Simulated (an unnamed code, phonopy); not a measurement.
# Iridium: free energy at 0 K against volume, fitted and tested on a withheld row

The database entry behind the starting cell differs from later determinations by our own check (0.1 to 0.3 % short, probably kX units), so it need not match the best structure at ambient conditions.

System: Iridium, 1 Ir in the cell, space group Fm-3m. From the study “Grüneisen parameters and expansion of Ir (Iridium, Fm-3m)”.

Method: DFT LDA, scalar-relativistic, plane waves, PAW; PAW set soft_1 (unnamed code). Settings shared by all rows: cutoff 420 eV. The q-mesh is coarse, and the expansion can converge slowly with it.

Results; the value marked ? is withheld:

```tsv
volume (Å³/atom)	free energy at 0 K (meV/atom)
13.416	19.58
13.624	5.73
13.832	?
14.039	3.30
14.246	13.30
14.523	36.82
```

Q: What free energy at 0 K should the row at volume = 13.832 Å³/atom hold? Fit a suitable law to the other rows.

**Law.** Energy against volume follows the Birch–Murnaghan form, which is a polynomial in the Eulerian strain: second order (which fixes B′ at 4), a parabola in t = (V/14.039)^(−2/3) − 1. In symbols, E = c0 + c1 t + c2 t², with free energy at 0 K in meV/atom.

**Fit.** Least squares on 5 rows gives c0 = 3.3044, c1 = -647.649 and c2 = 38255.2.

```tsv
volume (Å³/atom)	t	computed	fit	computed − fit
13.416	0.030723	19.58	19.516	0.064
13.624	0.020206	5.73	5.837	-0.107
14.039	0	3.30	3.304	-0.004
14.246	-0.0097105	13.30	13.201	0.099
14.523	-0.022343	36.82	36.872	-0.052
```

The slope vanishes at t = 0.008465, so the minimum lies at V = 14.039 × (1 + t)^(−3/2) = 13.86 Å³/atom. There B = V d²E/dV² = (4/9)(1 + t)² (d²E/dt²) / V = 400 GPa.

**Prediction.** At volume = 13.832 Å³/atom, t = 0.0099521, so the law predicts 0.648 meV/atom. The computed value is 0.55 meV/atom, 0.098 below the prediction. The row lies between fitted rows, so this is an interpolation. The miss is 1.3 times the rms residual of the fit, 0.075.

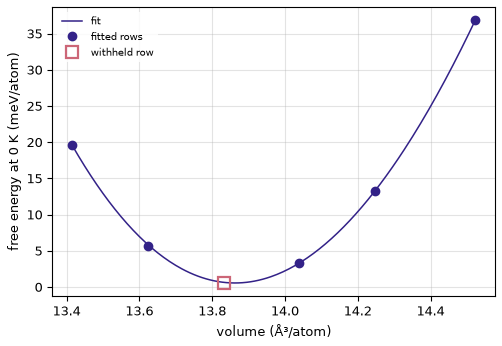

The rows, the fitted law and the withheld row.

Wall times in the study that this comes from, which may hold more runs than are used here (unnamed code, LDA, Ir, 1 atom, cutoff 420 eV), all on 8 threads of Arm Neoverse V1, shared host:

| run | k-mesh | q-mesh | runs | wall time |
| --- | --- | --- | --- | --- |
| SCF | 8×8×8 | – | 1 | 0.29 s |
| cell relaxation | 18×18×18 | – | 1 | 2.1 s |
| cell relaxation | 20×20×20 | – | 1 | 2.1 s |
| DFPT phonons | 20×20×20 | 4×4×4 | 6 | 80 to 87 s each |
| SCF | 20×20×20 | – | 5 | 0.62 to 0.79 s each |

[Logs are printed without paths, hosts, clocks, repeated set-up lines and the standing remarks that a program may print on its own settings, such as how far it seeks lower states.]

[Hosts, paths, dates, database ids (printed as entryN), source tags and the programs' standing remarks are cut or masked in the printed files.]

[A step with changed settings may run another functional than the one named; its input shows which.]
